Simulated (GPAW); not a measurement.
# Energy mapping worked by hand: GdZn

Can a spin model with two couplings foretell the energy of a further order of GdZn?

Method: PBE with U = 6 eV on Gd f; plane waves with GPAW's PAW setups, scalar-relativistic, in GPAW 26.7.0.

The experiments to compare with:

“The influence of Ga doping on magnetic properties, magnetocaloric effect, and electronic structure of pseudo-binary GdZn1-xGax (x = 0-0.1)” (2024, arxiv:2410.22504) reports for GdZn, CsCl-type cubic, by SQUID magnetometry, modified Arrott plot (polycrystalline): ordering temperature (Curie temperature, modified Arrott plot) 268.5 ± 0.1 K [from critical-behaviour analysis; dM/dT minimum gives 269 K].

The database entry behind the starting cell differs from later determinations by our own check (about 0.4 % long), so it need not match the best structure at ambient conditions.

## (1) The starting structure

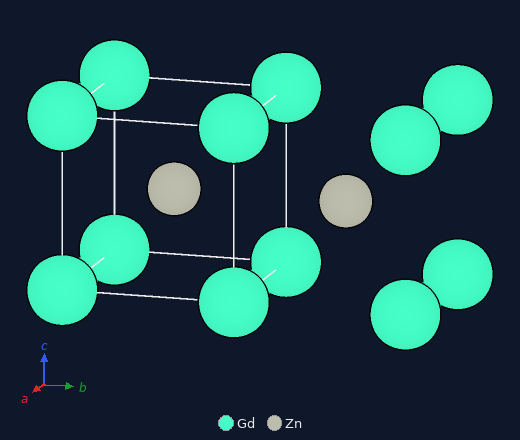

Start, viewed slightly off an axis; gadolinium teal, zinc light grey. 1×2×1 cells are drawn. Some periodic images of atoms are drawn too.

## (2) The parallel order

All energies count from this run. A Hubbard U of customary size acts on the open shell; it was not fitted to this crystal.

Contents of order1.py:

```python
import json
import numpy as np
from ase import Atoms
from ase.parallel import paropen, parprint
from gpaw import GPAW

atoms = Atoms(['Gd', 'Zn'],
    cell=[[3.618, 0.0, 0.0],
         [0.0, 3.618, 0.0],
         [0.0, 0.0, 3.618]],
    scaled_positions=[[0.0, 0.0, 0.0],
         [0.5, 0.5, 0.5]],
    pbc=True,
    magmoms=[7.0, 0.0])
atoms.calc = GPAW(mode={'name': 'pw', 'ecut': 700},
    xc='PBE',
    kpts={'size': (8, 8, 8), 'gamma': True},
    occupations={'name': 'fermi-dirac', 'width': 0.05},
    convergence={'density': 1e-05, 'energy': 1e-05},
    maxiter=200,
    setups={'Gd': ':f,6.0'},
    symmetry={'tolerance': 1e-4},
    txt='order1.txt')
e = atoms.get_potential_energy(force_consistent=True)
res = {'free_energy': e, 'energy_sigma0': atoms.get_potential_energy(), 'fermi_energy': atoms.calc.get_fermi_level()}
res['moments'] = atoms.get_magnetic_moments().tolist()
res['total'] = atoms.get_magnetic_moment()
parprint('site moments (muB):', np.round(res['moments'], 3))
parprint(f"total moment: {res['total']:.3f} muB")
parprint(f'free energy: {e:.6f} eV')
atoms.calc.write('order1.gpw')
n = atoms.calc.get_pseudo_density()
up, down = (atoms.calc.get_pseudo_density(spin=i) for i in (0, 1))
np.savez('grids.npz', density=n, spin=up - down)
with paropen('results.json', 'w') as f:
    json.dump(res, f)
```

Started as:

```console
OMP_NUM_THREADS=1 mpirun -n 4 gpaw python order1.py > order1.log
```

Output:

```text
site moments (muB): [7.095 0.017]
total moment: 7.661 muB
free energy: -15.547446 eV

--- order1.txt ---
Input parameters:
  mode=PW(ecut=700),
  convergence={'density': 1e-05, 'energy': 1e-05},
  kpts=MonkhorstPack(size=(8, 8, 8), gamma=True),
  maxiter=200,
  occupations=Occupations(name='fermi-dirac', width=0.05),
  setups={'Gd': ':f,6.0'},
  symmetry=Symmetry(tolerance=0.0001),
  xc=XC(name='PBE')

[...]
|         10 |         0.292 |     1.000 |         8.595 |     0.000 |
[...]
|         19 |        12.200 |     0.000 |        13.371 |     0.000 |
|         20 |        12.200 |     0.000 |        13.371 |     0.000 |
|         21 |        12.200 |     0.000 |        13.371 |     0.000 |
|        ... |               |           |               |           |
|         26 |        19.973 |     0.000 |        20.574 |     0.000 |

No gap
No difference between direct/indirect transitions

[key lines of the parts left out:]
Free energy:     -15.547446
Converged in 13 steps
dipole moment: (-20.231501, -20.231501, -20.231501)  # |e|*Ang
Fermi level: 8.067
```

Run time: 21 s. Hardware: 4 MPI ranks of Intel Xeon Platinum 8488C (Sapphire Rapids), shared host; peak memory 0.9 GiB; 85 s of CPU time.

Spin moment in the augmentation sphere by atom:

| atom | spin moment in the augmentation sphere (μB) |
| --- | --- |
| Gd1 | 7.09 |
| Zn2 | 0.02 |

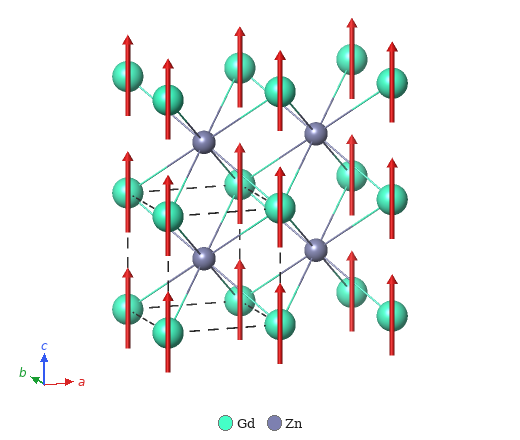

Spin moment in the augmentation sphere as arrows, the longest 7.09 μB. Up and down stand for the sign. Arrows give size and sign along the axis of quantisation, drawn up and down the page. 2×1×2 cells are drawn. Some periodic images of atoms are drawn too.

Read from the output:

```yaml
magnetization: 7.661 μB
final_state: ferromagnetic
```

After 13 cycles the largest moment stands at 7.09 μB.

## (3) The orders used for the fit

The other orders were run with the same settings, on meshes that hold the same points. Free energies (smearing 0.05 eV, its entropy term included) are divided by the number of Gd atoms; q is in fractions of the reciprocal vectors of the first run's cell.

| order | atoms | mesh | free energy (eV) | eV per Gd | largest moment (μB) |
| --- | --- | --- | --- | --- | --- |
| F + | 2 | 8×8×8 | -15.5474 | -15.5474 | 7.09 |
| AF q=(1/2,1/2,1/2) +- | 4 | 4×8×8 | -30.9600 | -15.4800 | 7.02 |
| AF q=(0,1/2,1/2) +- | 4 | 8×4×8 | -30.9944 | -15.4972 | 7.05 |

## (4) Counting neighbours

With E = −Σ J e_i·e_j over ordered pairs of unit vectors, turning a neighbour from parallel to opposed costs 2J a Gd atom. So an order lies 2 Σ n J over the parallel one, n being the opposed neighbours in each shell.

| shell | distance (Å) | neighbours | opposed in AF q=(1/2,1/2,1/2) +- | opposed in AF q=(0,1/2,1/2) +- | opposed in AF q=(0,0,1/2) +- |
| --- | --- | --- | --- | --- | --- |
| J1 | 3.62 | 6 | 6 | 4 | 2 |
| J2 | 5.12 | 12 | 0 | 8 | 8 |
| J3 | 6.27 | 8 | 8 | 0 | 8 |

Only J1 and J2 are kept.

## (5) Solving

```
2 × 6 × J1 = +67.47 meV    (AF q=(1/2,1/2,1/2) +-)
2 × 4 × J1 + 2 × 8 × J2 = +50.27 meV    (AF q=(0,1/2,1/2) +-)
J1 = +5.62 meV
J2 = +0.33 meV
```

## (6) The test

The couplings now give the orders that were left out:

```
2 × 2 × (+5.62) + 2 × 8 × (+0.33) = +27.76 meV    (AF q=(0,0,1/2) +-)
```

The runs themselves:

| order | atoms | mesh | free energy (eV) | eV per Gd | largest moment (μB) | over the parallel order (meV) | foretold (meV) |
| --- | --- | --- | --- | --- | --- | --- | --- |
| AF q=(0,0,1/2) +- | 4 | 8×8×4 | -31.0393 | -15.5196 | 7.07 | +27.80 | +27.76 |

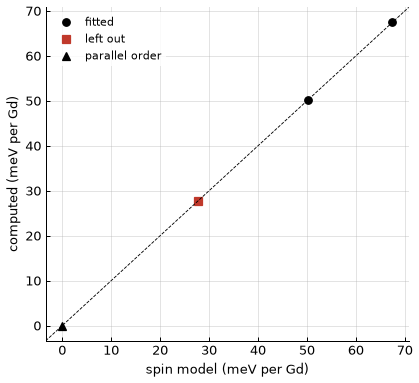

Computed energies of the orders against the model; the dashed line marks agreement.

## (7) Mean-field temperature

```
gain of F + over disorder = (6 − 2 × 0) × (+5.62) + (12 − 2 × 0) × (+0.33) = 37.7 meV
T = 2 × 37.7 / (3 × 0.08617) = 292 K
```

## (8) What came out

```yaml
j1_gd_gd_at_3p62_a: 5.62 meV
j2_gd_gd_at_5p12_a: 0.33 meV
largest_miss_on_the_orders_left_out: 0.040 meV
mean_field_ordering_temperature: 292 K
```

The model misses the order left out by 0.040 meV, 0.059 % of the span of the orders, so it holds on this test. The first dropped shell that the test feels is J3 at 6.27 Å. The site moments spread by 1.1 % over the orders. In a metal couplings reach far, and the mesh was not tested. The couplings are effective ones: further shells with opposed neighbours are folded into them or show in the miss. Mean field overstates the temperature of the model, and classical spins understate it for small quantum spins, by up to the factor (S+1)/S: about 1.3 for a moment of this size. A miss or a match within these factors says little. The f shell is half filled, so the spin-only picture is fair.

Calculation against experiment:

```
                             quantity  measured  PBE with U = 6 eV on Gd f
ordering temperature (mean field) (K)     268.5               292 (+8.6 %)
```

Measured values from arxiv:2410.22504 (2024).

Verdict: The ordering temperature is off by +8.6 %: fair agreement. No cell relaxation is part of this session.

[Logs and program files are shortened in this print: banners, set-up blocks, solver, clock and traceback lines can be left out without a mark of their own.]

[Logs are printed without paths, hosts, clocks, repeated set-up lines and the standing remarks that a program may print on its own settings, such as how far it seeks lower states.]

[Hosts, paths, dates, database ids (printed as entryN), source tags and the programs' standing remarks are cut or masked in the printed files.]

[Where a cell is said to come from a database of computed structures, the database is the Materials Project.]
